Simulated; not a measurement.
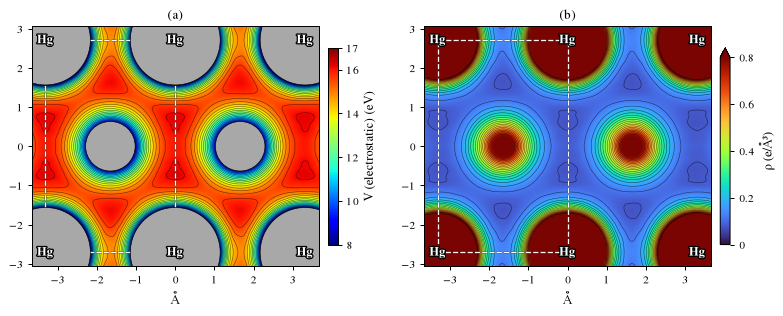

The picture shows: Hg. (a) electrostatic potential energy of an electron; (b) valence pseudo-density on the (100) plane of the conventional cell. Grey discs cover the atomic cores in the potential map.

Space group P6₃/mmc; a structure from a database of computed crystals, not necessarily the ambient phase; computed pressure about −4 GPa in this cell.

The calculation used DFT PBEsol+D3(BJ), scalar-relativistic, plane waves, PAW.

The density is the valence pseudo-density of a PAW calculation; it isn't the true density close to the nuclei.

Input file:

```
crystal:
  lattice:
    - [3.3118, 0.0, 0.0]
    - [-1.6559, 2.8681029323, 0.0]
    - [0.0, 0.0, 5.4194]
  atoms:
    - { symbol: Hg, position: [0.6666666667, 0.3333333333, 0.75] }
    - { symbol: Hg, position: [0.3333333333, 0.6666666667, 0.25] }
basis:
  ecutwfc: 420
kpoints:
  mp_grid: { grid: [18, 18, 10] }
hamiltonian:
  xc: pbesol
  dispersion: d3bj
scf:
  occupations: { method: gaussian, width: 0.15 }
output:
  forces: true
  stress: true
  eigenvalues: true
  write_density: true
  write_potential: true
  elf: true
  volumetric_format: npy
```

Run with:

```sh
dft run input.yaml --threads 1 --pin off --max-ram 2048MiB --backend cpu --events-out ev --progress --plain --runs-dir out
```

Below, planes, directions and counts refer to the conventional cell (a = 3.31 Å, b = 3.31 Å, c = 5.42 Å, α = 90.00°, β = 90.00°, γ = 120.00°).

### Interpret the plot.

- The section cuts through Hg sites.
- Hg–Hg (3.31 Å): ρ at the midpoint is about 0.13 e/Å³.
- Between the atoms the lowest density in this plane is 0.07 e/Å³.
- Outside the cores the potential energy rises away from the atoms and is highest about 2.0 Å from the nearest atoms; its zero is arbitrary.

### Does the calculation make it a metal, or give it a gap?

It is metallic or semimetallic at this level of theory: no gap opens.

Time and hardware: the PBEsol+D3(BJ) single point behind this (2 atoms in its input) took 3.9 s of wall time on one thread of AMD EPYC 9R45 (Zen 5), with a peak memory of 0.51 GiB. The host was shared, so the time is rough. The program was a development build.
